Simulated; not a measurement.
# SnPb2Se3: what a guessed cell relaxes into, part 2 of 3

Aim: relax a trial structure of SnPb2Se3 and see where it ends.

DFT PBE, scalar-relativistic, plane waves, PAW. Earlier steps stand in the parts before.

## Step 3: Relaxation on the finer mesh

Contents of input.yaml:

```yaml
crystal:
  lattice:
    - [-2.17587547, 2.17587547, 9.2314578]
    - [2.17587547, -2.17587547, 9.2314578]
    - [2.17587547, 2.17587547, -9.2314578]
  atoms:
    - { symbol: Sn, position: [0.0, 0.0, 0.0] }
    - { symbol: Pb, position: [0.66666667, 0.66666667, 0.0] }
    - { symbol: Pb, position: [0.33333333, 0.33333333, 0.0] }
    - { symbol: Se, position: [0.83333333, 0.83333333, 0.0] }
    - { symbol: Se, position: [0.5, 0.5, 0.0] }
    - { symbol: Se, position: [0.16666667, 0.16666667, 0.0] }
basis:
  ecutwfc: 420
kpoints:
  mp_grid: { grid: [12, 12, 12] }
hamiltonian:
  xc: pbe
scf:
  occupations: { method: gaussian, width: 0.1 }
output:
  forces: true
  stress: true
  eigenvalues: true
  write_density: true
  write_potential: true
  elf: true
  volumetric_format: npy
relax:
  adjacent_minimum: "off"
  f_tol: 0.01
  max_steps: 80
  cell: { stress_tol: 0.05 }
```

Run with:

```
$ dft run input.yaml --threads 1 --pin off --max-ram 2560MiB --backend cpu --events-out ev --progress --plain --runs-dir out
```

The log of the run:

```text
Warning: RAYON_NUM_THREADS=1 ignored (pool sized by the plan → 1); use --threads N
basis.fft_grid_basis auto: the FFT boxes are laid along the combinations [[1, -1, 0], [0, 1, 0], [1, 0, 1]] of the cell's own vectors, 6.154, 9.731 and 4.352 Å long. The dense box has 45×72×30 points. Along the cell's own vectors, as sized, it would have 72×72×72, 3.84 times as many. Of the 16 symmetry operations that the crystal satisfies within crystal.symmetry.tolerance (time reversal apart; of a slab, those that keep its plane) the dense box along the cell's own vectors carries 16, and the one as laid loses 14 of those. basis.fft_grid_basis: typed keeps the cell's own vectors: state it where this run's energies or levels are differenced outside the engine with another run's, or held beside a run that keeps those vectors. Those combinations have planes normal to reciprocal vector 3, as the cell's own vectors have. Each planar average written beside output.write_density, output.write_potential has a row for each plane of the box: 30. The volumetric files lie along those combinations, not along the cell's own vectors: a cube or XSF file states them, and fields.json those of NumPy files.
Engine: dft, x86_64-unknown-linux-gnu
Pseudopotentials: kind: paw
Pseudopotential: Sn, paw, valence charge 14, recommended cutoff 420 eV (normal), Sn.paw
Pseudopotential: Pb, paw, valence charge 14, recommended cutoff 420 eV (normal), Pb.paw
Pseudopotential: Se, paw, valence charge 16, recommended cutoff 420 eV (normal), Se.paw
Functional definition: PBE
  parameter kappa = 0.804
  parameter beta = 0.06672455060314922
  exchange = pbe_x(kappa = kappa, mu = beta*pi^2/3)
  correlation = pbe_c(beta = beta)
Crystal: 6 atoms, lattice volume = 174.823 Å³
Basis set: ecut = 420 eV, 3375 PW (Γ), FFT grids on a1−a2, a2, a1+a3, exchange–correlation on 90×144×60 points (8 copies of the dense FFT grid, shifted against one another)
Bands: 54, of which v1, the nominal top of the filled ones, is band 45 counted from 1 (44 counted from 0)
Symmetry: 16 space group operations
Space group: I4/mmm (ITA 139), of the structure as read, at distance tolerance 5.6e-5 Å
k-points: 163 of 1728
Non-local potential: Sn, projectors of the file, l = 0: 2, l = 1: 2, l = 2: 2, l = 3: 2
Non-local potential: Pb, projectors of the file, l = 0: 2, l = 1: 2, l = 2: 2, l = 3: 2
Non-local potential: Se, projectors of the file, l = 0: 2, l = 1: 2, l = 2: 3, l = 3: 1
PAW form: soft (Blöchl's): semilocal exchange-correlation on the pseudo side does not see the compensation charge
PAW one-centre angular grid: Sn, 590 points (default); XC on 64 Gauss nodes
PAW one-centre angular grid: Pb, 590 points (default); XC on 64 Gauss nodes
PAW one-centre angular grid: Se, 590 points (default); XC on 64 Gauss nodes
Initial density: superposition of atomic densities (neutral atoms: chi_scale 0, normalization atom), corrected by the library's trained network
Initial wavefunctions: pseudopotential atomic-orbital guess
Functional: x = pbe(κ = 0.804, μ = 0.2195149727645171), c = pbe(β = 0.06672455060314922)
SCF iter   1: F=—  HF=-46247.368917 eV  |F-HF|=—  |Δ(HF+E_count)|=         —  Δρ=6.25e-4  dr2=7.68e-4  ethr=1.77e-3  ⟨swp⟩=8.6  Hψ=35324  notcnv=0
preconditioner: auto → Kerker (q_TF=auto, 2.442 Å⁻¹)  [metal: Δε(μ)=0.046 eV  Ē_g=15.103 eV  σ=0.100 eV  W_gap=0.25  n_scr=42 (ndim 8)  ℏωp=21.8 eV  f_vac=0.022  D(μ)=0.08/eV (n_scr^D=0)]
SCF iter   2: F=—  HF=-46247.366339 eV  |F-HF|=—  |Δ(HF+E_count)|=   2.58e-3  Δρ=4.86e-4  dr2=3.86e-4  ethr=8.53e-7  ⟨swp⟩=2.3  Hψ=17663  notcnv=0
SCF iter   3: F=—  HF=-46247.366409 eV  |F-HF|=—  |Δ(HF+E_count)|=   7.06e-5  Δρ=2.74e-4  dr2=1.78e-4  ethr=4.29e-7  ⟨swp⟩=2.0  Hψ=15645  notcnv=0
SCF iter   4: F=—  HF=-46247.366449 eV  |F-HF|=—  |Δ(HF+E_count)|=   4.00e-5  Δρ=1.03e-4  dr2=4.09e-5  ethr=1.97e-7  ⟨swp⟩=2.0  Hψ=10213  notcnv=0
SCF iter   5: F=—  HF=-46247.366469 eV  |F-HF|=—  |Δ(HF+E_count)|=   1.96e-5  Δρ=5.99e-5  dr2=1.67e-5  ethr=4.54e-8  ⟨swp⟩=2.1  Hψ=14222  notcnv=0
SCF iter   6: F=—  HF=-46247.366468 eV  |F-HF|=—  |Δ(HF+E_count)|=   6.29e-7  Δρ=2.41e-5  dr2=4.00e-6  ethr=1.85e-8  ⟨swp⟩=3.0  Hψ=15711  notcnv=0
SCF iter   7: F=—  HF=-46247.366468 eV  |F-HF|=—  |Δ(HF+E_count)|=   7.10e-7  Δρ=1.06e-5  dr2=6.14e-7  ethr=4.44e-9  ⟨swp⟩=2.0  Hψ=13226  notcnv=0
SCF iter   8: F=—  HF=-46247.366467 eV  |F-HF|=—  |Δ(HF+E_count)|=   8.59e-8  Δρ=6.36e-6  dr2=1.28e-7  ethr=6.82e-10  ⟨swp⟩=2.0  Hψ=9526  notcnv=0
SCF iter   9: F=-46247.366467 eV  HF=-46247.366467 eV  |F-HF|=6.17e-9  |Δ(HF+E_count)|=   1.06e-8  Δρ=2.00e-6  dr2=1.50e-8  ethr=1.11e-10  ⟨swp⟩=12.1  Hψ=61256  notcnv=0
SCF 1 converged in 9 iterations: F = -46247.366467 eV  dr2 = 1.50e-8
relax step   1: F+E_penalty+E_count = -46247.36646748 eV  Δ(F+E_penalty+E_count) = +0.000e0 eV  max|allowed force component| = 1.787e-1 eV/Å  Δτ_max = 0.0000 Å  P = +0.380 GPa  Ω = 174.823 Å³  (9 SCF iters, dr2 threshold 1.00e-7 eV, accepted)
Crystal: 6 atoms, lattice volume = 176.980 Å³
Basis set: ecut = 420 eV, 3439 PW (Γ), FFT grids on a1−a2, a2, a1+a3, exchange–correlation on 90×144×60 points (8 copies of the dense FFT grid, shifted against one another)
Initial density: handed on by an earlier stage of this run
Initial wavefunctions: those handed on with the density
iter 1 solved again at ethr=6.47e-6 eV; its pass at ethr=3.10e-3 eV (dr2=5.82e-3 eV) is discarded
SCF iter   1: F=—  HF=-46247.376995 eV  |F-HF|=—  |Δ(HF+E_count)|=         —  Δρ=1.71e-3  dr2=5.34e-3  ethr=6.47e-6  ⟨swp⟩=2.0  Hψ=45847  notcnv=0
preconditioner: auto → Kerker (q_TF=auto, 2.437 Å⁻¹)  [metal: Δε(μ)=0.052 eV  Ē_g=15.058 eV  σ=0.100 eV  W_gap=0.28  n_scr=42 (ndim 8)  ℏωp=21.6 eV  f_vac=0.026  D(μ)=0.08/eV (n_scr^D=0)]
SCF iter   2: F=—  HF=-46247.376047 eV  |F-HF|=—  |Δ(HF+E_count)|=   9.48e-4  Δρ=9.35e-4  dr2=2.76e-3  ethr=5.94e-6  ⟨swp⟩=1.0  Hψ=8802  notcnv=0
SCF iter   3: F=—  HF=-46247.375563 eV  |F-HF|=—  |Δ(HF+E_count)|=   4.84e-4  Δρ=2.13e-4  dr2=8.74e-4  ethr=3.07e-6  ⟨swp⟩=2.0  Hψ=15126  notcnv=0
SCF iter   4: F=—  HF=-46247.375427 eV  |F-HF|=—  |Δ(HF+E_count)|=   1.36e-4  Δρ=8.52e-5  dr2=9.30e-5  ethr=9.71e-7  ⟨swp⟩=2.0  Hψ=9979  notcnv=0
SCF iter   5: F=—  HF=-46247.375422 eV  |F-HF|=—  |Δ(HF+E_count)|=   5.11e-6  Δρ=4.86e-5  dr2=2.04e-5  ethr=1.03e-7  ⟨swp⟩=2.0  Hψ=16135  notcnv=0
SCF iter   6: F=—  HF=-46247.375417 eV  |F-HF|=—  |Δ(HF+E_count)|=   4.96e-6  Δρ=2.93e-5  dr2=5.20e-6  ethr=2.26e-8  ⟨swp⟩=2.0  Hψ=16138  notcnv=0
SCF iter   7: F=-46247.375417 eV  HF=-46247.375417 eV  |F-HF|=7.80e-8  |Δ(HF+E_count)|=   3.87e-7  Δρ=1.22e-5  dr2=4.23e-7  ethr=6.67e-10  ⟨swp⟩=8.1  Hψ=66209  notcnv=0
SCF 2 converged in 7 iterations: F = -46247.375417 eV  dr2 = 4.23e-7
relax step   2: F+E_penalty+E_count = -46247.37541684 eV  Δ(F+E_penalty+E_count) = -8.949e-3 eV  max|allowed force component| = 5.151e-2 eV/Å  Δτ_max = 0.0609 Å  P = -0.245 GPa  Ω = 176.980 Å³  energy of the carried Pulay correction = -2.318e-4 eV  (7 SCF iters, dr2 threshold 6.00e-7 eV, accepted)
Crystal: 6 atoms, lattice volume = 176.080 Å³
iter 1 solved again at ethr=5.76e-7 eV; its pass at ethr=3.10e-3 eV (dr2=5.18e-4 eV) is discarded
SCF iter   1: F=—  HF=-46247.377239 eV  |F-HF|=—  |Δ(HF+E_count)|=         —  Δρ=3.17e-4  dr2=3.58e-4  ethr=5.76e-7  ⟨swp⟩=2.9  Hψ=40587  notcnv=0
preconditioner: auto → Kerker (q_TF=auto, 2.440 Å⁻¹)  [metal: Δε(μ)=0.032 eV  Ē_g=15.081 eV  σ=0.100 eV  W_gap=0.18  n_scr=42 (ndim 8)  ℏωp=21.7 eV  f_vac=0.024  D(μ)=0.08/eV (n_scr^D=0)]
SCF iter   2: F=—  HF=-46247.377196 eV  |F-HF|=—  |Δ(HF+E_count)|=   4.26e-5  Δρ=1.84e-4  dr2=2.01e-4  ethr=3.97e-7  ⟨swp⟩=1.0  Hψ=8808  notcnv=0
SCF iter   3: F=—  HF=-46247.377169 eV  |F-HF|=—  |Δ(HF+E_count)|=   2.72e-5  Δρ=5.99e-5  dr2=6.73e-5  ethr=2.23e-7  ⟨swp⟩=2.3  Hψ=12899  notcnv=0
SCF iter   4: F=—  HF=-46247.377166 eV  |F-HF|=—  |Δ(HF+E_count)|=   3.40e-6  Δρ=3.70e-5  dr2=1.60e-5  ethr=7.47e-8  ⟨swp⟩=2.0  Hψ=16089  notcnv=0
SCF iter   5: F=—  HF=-46247.377161 eV  |F-HF|=—  |Δ(HF+E_count)|=   4.91e-6  Δρ=2.04e-5  dr2=2.76e-6  ethr=1.78e-8  ⟨swp⟩=2.0  Hψ=16138  notcnv=0
SCF iter   6: F=—  HF=-46247.377161 eV  |F-HF|=—  |Δ(HF+E_count)|=   8.11e-9  Δρ=7.65e-6  dr2=2.74e-7  ethr=3.07e-9  ⟨swp⟩=2.0  Hψ=10417  notcnv=0
SCF iter   7: F=-46247.377161 eV  HF=-46247.377161 eV  |F-HF|=2.21e-9  |Δ(HF+E_count)|=   3.28e-8  Δρ=3.24e-6  dr2=4.08e-8  ethr=1.93e-10  ⟨swp⟩=9.4  Hψ=63358  notcnv=0
SCF 3 converged in 7 iterations: F = -46247.377161 eV  dr2 = 4.08e-8
relax step   3: F+E_penalty+E_count = -46247.37716079 eV  Δ(F+E_penalty+E_count) = -1.744e-3 eV  max|allowed force component| = 1.121e-2 eV/Å  Δτ_max = 0.0113 Å  P = +0.004 GPa  Ω = 176.080 Å³  energy of the carried Pulay correction = -1.357e-4 eV  (7 SCF iters, dr2 threshold 1.74e-7 eV, accepted)
[... 11 lines left out ...]
relax step   4: F+E_penalty+E_count = -46247.37719600 eV  Δ(F+E_penalty+E_count) = -3.521e-5 eV  max|allowed force component| = 1.782e-3 eV/Å  Δτ_max = 0.0029 Å  P = +0.002 GPa  Ω = 176.098 Å³  energy of the carried Pulay correction = -1.377e-4 eV  (7 SCF iters, dr2 threshold 7.85e-9 eV, accepted)
Initial wavefunctions: pseudopotential atomic-orbital guess (no wavefunctions were taken with the density)
iter 1 solved again at ethr=1.46e-7 eV; its pass at ethr=3.10e-3 eV (dr2=1.31e-4 eV) is discarded
SCF iter   1: F=—  HF=-46247.375550 eV  |F-HF|=—  |Δ(HF+E_count)|=         —  Δρ=2.17e-4  dr2=1.84e-6  ethr=1.46e-7  ⟨swp⟩=3.1  Hψ=59307  notcnv=0
preconditioner: auto → Kerker (q_TF=auto, 2.440 Å⁻¹)  [metal: Δε(μ)=0.040 eV  Ē_g=15.079 eV  σ=0.100 eV  W_gap=0.23  n_scr=42 (ndim 8)  ℏωp=21.7 eV  f_vac=0.025  D(μ)=0.08/eV (n_scr^D=0)]
SCF iter   2: F=—  HF=-46247.376886 eV  |F-HF|=—  |Δ(HF+E_count)|=   1.34e-3  Δρ=1.10e-4  dr2=4.46e-7  ethr=2.05e-9  ⟨swp⟩=2.0  Hψ=11741  notcnv=0
SCF iter   3: F=—  HF=-46247.377333 eV  |F-HF|=—  |Δ(HF+E_count)|=   4.48e-4  Δρ=5.15e-6  dr2=3.30e-9  ethr=4.95e-10  ⟨swp⟩=2.0  Hψ=11104  notcnv=0
SCF iter   4: F=—  HF=-46247.377334 eV  |F-HF|=—  |Δ(HF+E_count)|=   9.02e-7  Δρ=8.65e-7  dr2=7.65e-10  ethr=3.66e-12  ⟨swp⟩=2.0  Hψ=16140  notcnv=0
SCF iter   5: F=—  HF=-46247.377334 eV  |F-HF|=—  |Δ(HF+E_count)|=   1.71e-8  Δρ=3.71e-7  dr2=3.52e-10  ethr=1.00e-12  ⟨swp⟩=2.0  Hψ=16138  notcnv=0
SCF iter   6: F=—  HF=-46247.377334 eV  |F-HF|=—  |Δ(HF+E_count)|=   1.64e-9  Δρ=1.38e-7  dr2=8.53e-11  ethr=1.00e-12  ⟨swp⟩=2.0  Hψ=10303  notcnv=0
SCF iter   7: F=-46247.377334 eV  HF=-46247.377334 eV  |F-HF|=7.28e-12  |Δ(HF+E_count)|=  8.73e-11  Δρ=5.09e-8  dr2=1.55e-11  ethr=1.00e-12  ⟨swp⟩=6.2  Hψ=36705  notcnv=0
SCF 5 converged in 7 iterations: F = -46247.377334 eV  dr2 = 1.55e-11
relax step   5: F+E_penalty+E_count = -46247.37733435 eV  Δ(F+E_penalty+E_count) = -1.384e-4 eV  max|allowed force component| = 1.800e-3 eV/Å  Δτ_max = 0.0000 Å  P = +0.002 GPa  Ω = 176.098 Å³  stress off target by 2.59e-3 GPa  SCF on the basis re-selected at this cell (its energy is not comparable with the rows above)  (7 SCF iters)
basis re-selected at this cell: Δ(F+E_penalty+E_count) = -1.384e-4 eV, ΔP = +0.000 GPa vs the last step (what re-selecting the basis moved, of the pressure what is left beyond the Pulay correction that the steps carried, after the strain that the cell walked since its last selection, with what the two solves' SCF thresholds leave and, on support functions, any second-order correction that the steps lacked; it is no measure of the basis error at this ecutwfc). This SCF's stress stands 2.59e-3 GPa from its target on what of the cell is left free (relax.cell.stress_tol is 5.00e-2 GPa) and its largest allowed force component is 1.80e-3 eV/Å (relax.f_tol is 1.00e-2 eV/Å): within both
SCF converged after 7 iterations
Free energy (F): -46247.377334 eV
Harris-Foulkes:  -46247.377334 eV  (|F-HF|=7.28e-12)
Internal energy: -46247.376940 eV  (E = F + TS)
E sigma→0 (E₀):  -46247.377137 eV
Entropy (-TS):   -0.000394 eV (-0.066 meV/atom)
Fermi energy:    8.688023 eV
--- Per-component energies (eV) ---
  E_band       = -1371.127929
  E_kinetic    = 1112.546414
  E_local      = -10579.355406  (includes V_loc(G=0)·N_el)
  E_nonlocal   = -1120.500360
  E_hartree    = 5113.123287
  E_xc         = -1137.880003
  E_vxc        = -656.017954  (∫ρ·V_xc dr)
  E_paw        = -30673.065327  (= ΣΔE_a)
  E_vpaw       = -354.045689  (= ΣTr[D̂ρ^β])
  E_aug_tail   = -0.001729  (compensation charges beyond the density's cutoff)
  E_ewald      = -8962.243817
  E_smearing   = -0.000394  (= −TS)
  E_closure    = 0.000000  (closes the sum)
  Σ components = -46247.377334   (vs F -46247.377334, Δ=0.00e0)
--- Forces (eV/Å), atoms counted from 1 ---
  atom   1  Sn    -0.00000000    -0.00000000    -0.00000000
  atom   2  Pb    -0.00000000     0.00000000    -0.00149832
  atom   3  Pb    -0.00000000    -0.00000000     0.00149832
  atom   4  Se     0.00000000    -0.00000000     0.00179998
  atom   5  Se    -0.00000000     0.00000000     0.00000000
  atom   6  Se     0.00000000    -0.00000000    -0.00179998
  max |Σ_I F_I| component: 1.30e-18 eV/Å
--- Stress (GPa, compression-positive) ---
        0.001864       0.000000       0.000000
        0.000000       0.001864       0.000000
       -0.000000      -0.000000       0.002593
  P = ⅓ Tr σ = 0.0021 GPa (0.021 kbar)
--- Band table (eV; the first three rows and the last of 163) ---
  k-point 0: bands = ["-38.8296", "-38.8284", "-38.8217", "-38.8217", "-38.8214", "-38.7788", "-38.7788", "-38.7757", "-38.7757", "-38.7756", "-38.7756", "-38.7742", "-38.7742", "-38.7721", "-38.7721", "-12.9972", "-12.9945", "-12.9857", "-12.9857", "-12.9842", "-8.5134", "-8.4696", "-8.4614", "-8.4536", "-8.4400", "-8.4391", "-8.4391", "-8.4316", "-8.4198", "-8.4198", "-4.9479", "-4.1335", "-4.0359", "0.9401", "1.3112", "2.7891", "5.2402", "5.5644", "5.5644", "5.5823", "5.6033", "5.6033", "6.6138", "6.6138", "6.6153", "12.0674", "12.2543", "12.3142", "12.5842", "12.8163", "12.8163", "12.9232", "13.3567", "13.3567"]
  k-point 1: bands = ["-38.8296", "-38.8284", "-38.8217", "-38.8217", "-38.8214", "-38.7788", "-38.7788", "-38.7757", "-38.7757", "-38.7757", "-38.7756", "-38.7742", "-38.7742", "-38.7721", "-38.7721", "-12.9965", "-12.9936", "-12.9859", "-12.9859", "-12.9849", "-8.5080", "-8.4676", "-8.4582", "-8.4508", "-8.4433", "-8.4401", "-8.4398", "-8.4330", "-8.4215", "-8.4200", "-4.8833", "-4.0997", "-4.0109", "0.7650", "1.1428", "2.5719", "5.2700", "5.4165", "5.4546", "5.4596", "6.0815", "6.1925", "6.5111", "6.5147", "7.0125", "11.6454", "11.8804", "11.8975", "12.4076", "12.5779", "12.6124", "12.6609", "12.8069", "12.8831"]
  k-point 2: bands = ["-38.8296", "-38.8284", "-38.8217", "-38.8217", "-38.8214", "-38.7788", "-38.7788", "-38.7757", "-38.7757", "-38.7757", "-38.7756", "-38.7742", "-38.7742", "-38.7721", "-38.7720", "-12.9947", "-12.9909", "-12.9872", "-12.9864", "-12.9863", "-8.4963", "-8.4630", "-8.4541", "-8.4495", "-8.4459", "-8.4431", "-8.4414", "-8.4334", "-8.4266", "-8.4206", "-4.6953", "-4.0063", "-3.9448", "0.4326", "0.8191", "2.1625", "5.0533", "5.1016", "5.4726", "5.6358", "6.2431", "6.2432", "7.1065", "7.2215", "7.6624", "10.2819", "10.5675", "10.5963", "11.9123", "12.0605", "12.6194", "12.7060", "12.8253", "12.8668"]
  k-point 162: bands = ["-38.8296", "-38.8284", "-38.8217", "-38.8217", "-38.8214", "-38.7788", "-38.7788", "-38.7757", "-38.7757", "-38.7756", "-38.7756", "-38.7742", "-38.7742", "-38.7721", "-38.7721", "-12.9972", "-12.9945", "-12.9857", "-12.9857", "-12.9842", "-8.5202", "-8.4619", "-8.4614", "-8.4536", "-8.4400", "-8.4394", "-8.4394", "-8.4316", "-8.4195", "-8.4195", "-4.7238", "-4.6664", "-3.7170", "1.2108", "1.3521", "2.5853", "3.6028", "5.2921", "5.2921", "6.1940", "6.1940", "6.2866", "6.2866", "7.6179", "7.6755", "10.2046", "10.4741", "12.0517", "12.6373", "12.6373", "12.9754", "12.9754", "13.5075", "13.6568"]
--- Relaxed structure (4 steps of the walk, 4 accepted, 1 SCFs on fresh bases) ---
  F+E_penalty+E_count = -46247.37733435 eV   max|allowed force component| = 1.800e-3 eV/Å   (the final SCF, on the basis selected at the relaxed cell)
  cell:  # Å, volume = 176.0985 Å³
    - [-2.1812857399964054, 2.1812857399964054, 9.2527433478851]
    - [2.1812857399964054, -2.1812857399964054, 9.2527433478851]
    - [2.1812857399964054, 2.1812857399964054, -9.2527433478851]
  atoms:
    - { symbol: Sn, position: [6.288279985258101e-20, 6.288279985258102e-20, 1.6178018602197037e-34] }
    - { symbol: Pb, position: [0.6663977220779203, 0.6663977220779203, -1.5745000617188824e-34] }
    - { symbol: Pb, position: [0.3336022779220796, 0.3336022779220796, -1.7783977266212924e-34] }
    - { symbol: Se, position: [0.8361527267118126, 0.8361527267118126, -7.988341379721858e-35] }
    - { symbol: Se, position: [0.5, 0.5, 1.0228048340078756e-34] }
    - { symbol: Se, position: [0.16384727328818732, 0.16384727328818732, -3.109883402657346e-35] }
```

It took 6.2 min on 1 thread of Intel Xeon Platinum 8488C (Sapphire Rapids), shared host; peak memory 1.3 GiB.

The steps of the relaxation:

| step | energy from step 1 (eV/cell) | largest force component (eV/Å) | pressure (GPa) | volume (Å³) |
| --- | --- | --- | --- | --- |
| 1 | 0.0000 | 0.1787 | 0.38 | 174.82 |
| 2 | -0.0090 | 0.0515 | -0.24 | 176.98 |
| 3 | -0.0107 | 0.0112 | 0.00 | 176.08 |
| 4 | -0.0107 | 0.0018 | 0.00 | 176.10 |
| 5 | -0.0109 | 0.0018 | 0.00 | 176.10 |

Step 1 is the start. Step 5 repeats the geometry before it on a plane-wave basis chosen anew for that cell, so its energy need not be comparable with the rows above.

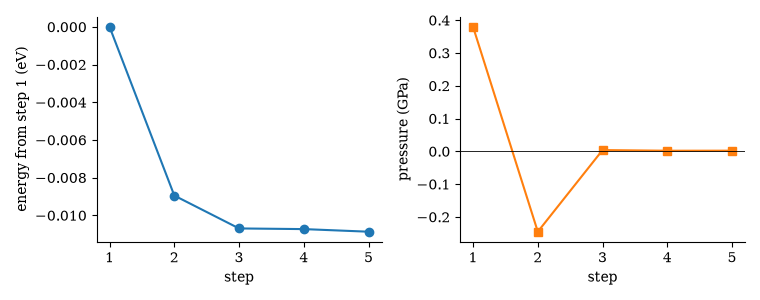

Energy and pressure along the relaxation.

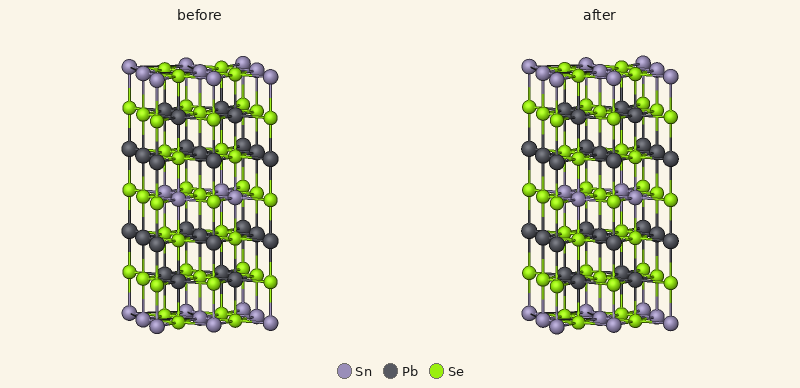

Before and after, at one scale.

Lengths and angles in the start's conventional setting:

|  | before | after | change |
| --- | --- | --- | --- |
| a (Å) | 4.352 | 4.363 | +0.2 % |
| b (Å) | 4.352 | 4.363 | +0.2 % |
| c (Å) | 18.463 | 18.505 | +0.2 % |
| volume (Å³/atom) | 29.14 | 29.35 | +0.7 % |
| shortest distance (Å) | 3.077 | 3.032 | -1.5 % |
| space group (0.01 Å) | I4/mmm | I4/mmm | same |

The run keeps the 16 symmetry operations of the start, so it could not have lowered the symmetry.

The maps below are laid out on this run's own conventional cell (a, b, c = 4.363, 4.363, 18.505 Å).

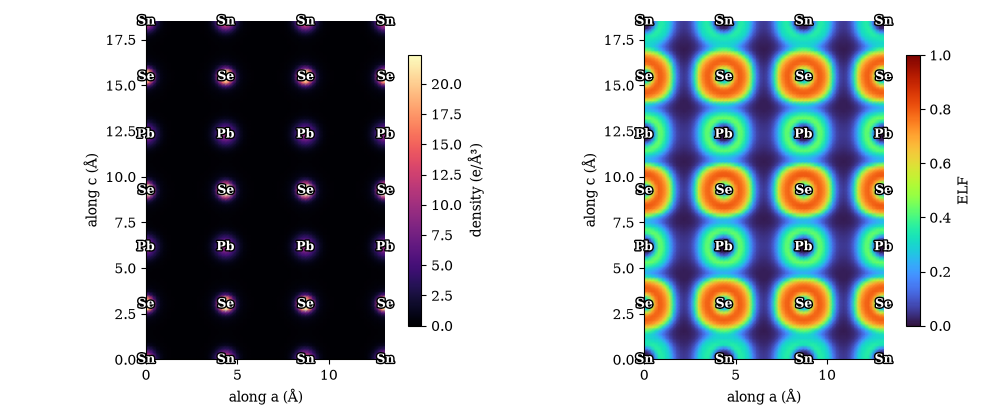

Density (left) and ELF (right) in a lattice plane of the grid's cell (edges 4.36 and 18.51 Å, at 0.000 of the third edge), which holds Sn and Pb and Se. Only atoms in the plane are labelled; the density scale stops at 22.38 e/Å³. Both are smooth fields of the valence electrons: close to the nuclei they are not physical.

The highest ELF values outside the cores: 0.80 in the shell around Se, 0.8 Å from Se.

(Part 2 of 3 ends here.)
